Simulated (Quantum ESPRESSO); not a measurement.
# Atomic motion in the optical modes of SrCl₂

SrCl₂ (space group Fm3̄m, No. 225). The arrows show how the atoms move in two of the vibrations at the zone centre; half a period later all arrows turn round. Modes computed with PBE in Quantum ESPRESSO (a plane-wave cutoff of 925 eV and 6 × 6 × 6 k-points), at the computed lattice constants.

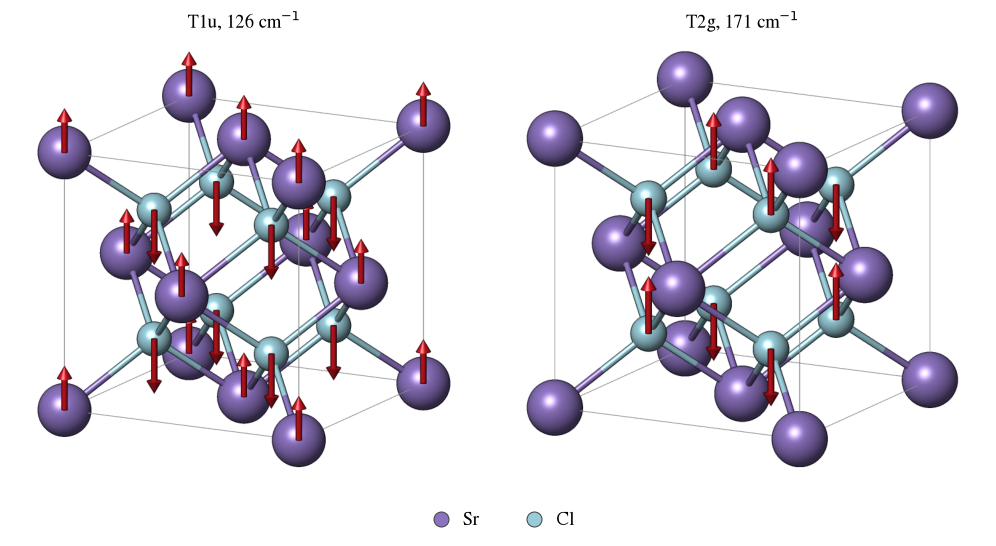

- The T1u mode at 126 cm⁻¹ is threefold, so the motion can also point elsewhere; in it Cl has 55 % of the kinetic energy. It absorbs infrared light.
- The T2g mode at 171 cm⁻¹ is threefold, so the motion can also point elsewhere; in it only Cl atoms move. It absorbs no infrared light.
- For polar vibrations these are the transverse frequencies; the longitudinal partner, which the crystal's own electric field lifts, lies higher.

Wall times in the study that this comes from, which may hold more runs than are used here (PBE, SrCl2, 3 atoms, k-mesh 6×6×6, cutoff 68 Ry), on shared hosts:

| program | run | hardware | wall time |
| --- | --- | --- | --- |
| Quantum ESPRESSO's pw.x | SCF | 4 MPI ranks of Arm Neoverse V2 | 8.4 s |
| Quantum ESPRESSO's ph.x | phonons by linear response | 4 MPI ranks of Arm Neoverse V2 | 3 min |
| Quantum ESPRESSO's dynmat.x | zone-centre modes, IR and Raman | 1 thread of Arm Neoverse V2 | 0.47 s |

Each time is that of one step. Some steps read the files of earlier runs, which need not all be listed here.

[This study's Quantum ESPRESSO runs used version 7.5.]
